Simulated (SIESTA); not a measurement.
# A series of single points on WS2

System: WS2 (3 atoms in the cell).
Method: Kohn-Sham DFT of a periodic cell, PBE, PseudoDojo 0.4 standard NC, numerical atomic orbitals, no spin polarisation (SIESTA 5.4.2).

The 7 runs differ only in the geometry, by an even scaling of the cell at fixed fractional positions. The structure derives from an entry of the Crystallography Open Database.

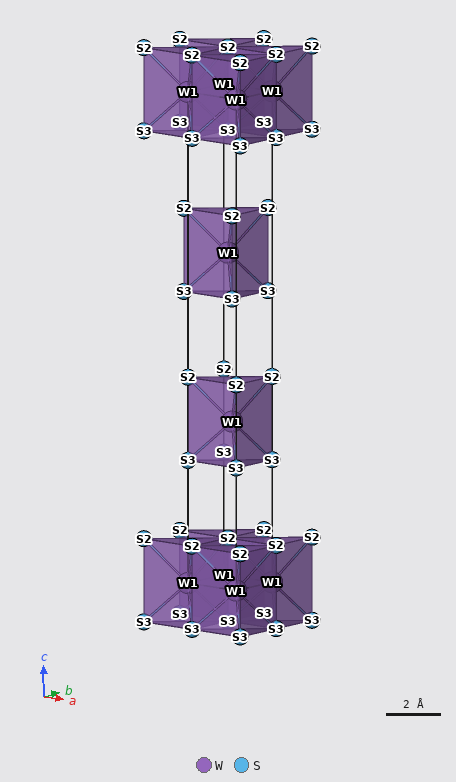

Figure 1. The structure of run 4 (polyhedral view of the cell 3 times as large as that of the calculation, set on its symmetry axes, seen at an oblique angle; polyhedra are completed across the faces of the cell; atoms are numbered from 1 in the order of the input).

## The input of run 4
```
SystemName                      Tungstenite
SystemLabel                     WS2
NumberOfSpecies                 2
NumberOfAtoms                   3
%block ChemicalSpeciesLabel
  1  74 W
  2  16 S
%endblock ChemicalSpeciesLabel
%include structure.fdf

%block kgrid.MonkhorstPack
   10   0   0  0.0
    0  10   0  0.0
    0   0  10  0.0
%endblock kgrid.MonkhorstPack
XC.Functional                   GGA
XC.Authors                      PBE
PAO.BasisSize                   DZP
PAO.EnergyShift                 0.002 Ry
Mesh.Cutoff                     800 Ry
OccupationFunction              FD
ElectronicTemperature           0.05 eV
MaxSCFIterations                120
SCF.MustConverge                false
SCF.Mixer.Method                Pulay
SCF.Mixer.Weight                0.25
SCF.Mixer.History               8
SCF.DM.Tolerance                5.0e-05
SCF.H.Tolerance                 1.0e-03 eV
WriteForces                     true
Charge.Mulliken                 end
```

## File structure.fdf of run 4
```
LatticeConstant                 1.0 Ang
%block LatticeVectors
     1.5790000000     0.9116360751     6.1633333333
    -1.5790000000     0.9116360751     6.1633333333
     0.0000000000    -1.8232721501     6.1633333333
%endblock LatticeVectors
AtomicCoordinatesFormat         Fractional
%block AtomicCoordinatesAndAtomicSpecies
     0.0000000000     0.0000000000     0.0000000000  1  W
     0.5810000000     0.5810000000     0.5810000000  2  S
     0.7503000000     0.7503000000     0.7503000000  2  S
%endblock AtomicCoordinatesAndAtomicSpecies
```

Command:
```bash
siesta < WS2.fdf > WS2.out 2>&1
```

Run 3 differs from it as follows:
```diff
-     1.5790000000     0.9116360751     6.1633333333
-    -1.5790000000     0.9116360751     6.1633333333
-     0.0000000000    -1.8232721501     6.1633333333
+     1.5684023653     0.9055175278     6.1219674337
+    -1.5684023653     0.9055175278     6.1219674337
+     0.0000000000    -1.8110350555     6.1219674337
```

## Results, with one run withheld

| run | volume per atom (Å³) | free energy per atom, from the lowest run given (meV) | pressure (GPa) | gap on the mesh (eV) |
| --- | --- | --- | --- | --- |
| 1 | 16.679 | 112.05 | 21.01 | 1.08 |
| 2 | 17.034 | 71.02 | 16.15 | 1.11 |
| 3 | 17.389 | ? | ? | ? |
| 4 | 17.744 | 18.75 | 7.75 | 1.15 |
| 5 | 18.099 | 5.63 | 4.18 | 1.16 |
| 6 | 18.454 | 0.00 | 0.96 | 1.17 |
| 7 | 18.809 | 1.18 | −1.96 | 1.18 |

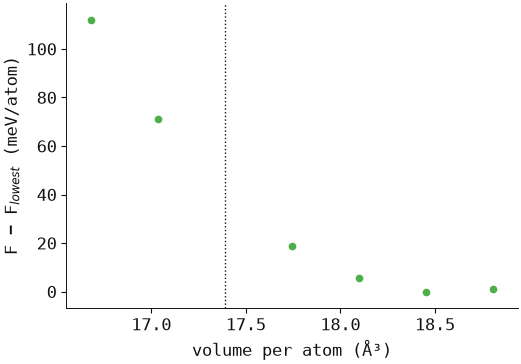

Figure 2. Free energy per atom of the runs given; the dotted line marks run 3.

What should run 3 give?

A cubic polynomial in V^(−2/3) (the Birch–Murnaghan form), fitted to the 6 runs given, misses them by at most 0.01 meV per atom. With x = V^(−2/3) − 0.14681 Å⁻², it reads F = 17.187 + 8389.3 x + 1.0097e+06 x² + 1.2307e+06 x³ (meV per atom). At run 3 it gives 40.26 meV per atom, and the run itself gives 40.23. The slope of the fit gives a pressure −dF/dV of 11.72 GPa there, and the run prints 11.74 GPa. The fit has its minimum at 18.566 Å³ per atom, where V d²F/dV² gives 155 GPa. Cell shape and fractional positions are held, so this is the stiffness under even scaling; the relaxed bulk modulus wasn't computed and can be far lower in a crystal of layers, chains or molecules like this one. The gap on the mesh goes, without turning, from 1.08 eV in run 1 to 1.18 eV in run 7; run 3 has 1.13 eV. These are gaps of this functional on this mesh, which can miss the band edges; they aren't the measured gap.

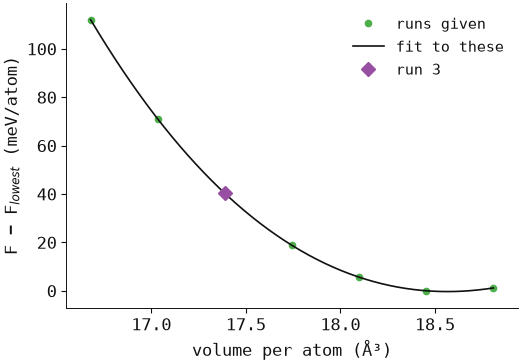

Figure 3. The fit and the withheld run.

## Some lines of the output (run 3)
```
[...]
outcell: Cell volume (Ang**3)        :     52.1671
stepf: Fermi-Dirac step function
siesta: Etot    =     -2662.121350
siesta: FreeEng =     -2662.121351
        iscf     Eharris(eV)        E_KS(eV)     FreeEng(eV)     dDmax    Ef(eV) dHmax(eV)
siesta: E_KS(eV) =            -2666.0808
siesta: E_KS - E_eggbox =     -2666.0808
siesta: Etot    =     -2666.080771
siesta: FreeEng =     -2666.080771
siesta:         Fermi =      -4.178495
siesta: Cell volume =         52.167090 Ang**3
    Orbital volume contribution        =           2.590920 eV
```

Notes: Spin–orbit coupling is left out, which matters for W. With a small basis of atomic orbitals these values can differ much from converged plane-wave results.

Cost: 7 timed runs behind this (PBE single point; inputs of 3 atoms) took 4.2 to 4.8 min of wall time each (median 4.4 min), on one thread of Arm Neoverse V1. The hosts were shared with other jobs, which can slow a run.
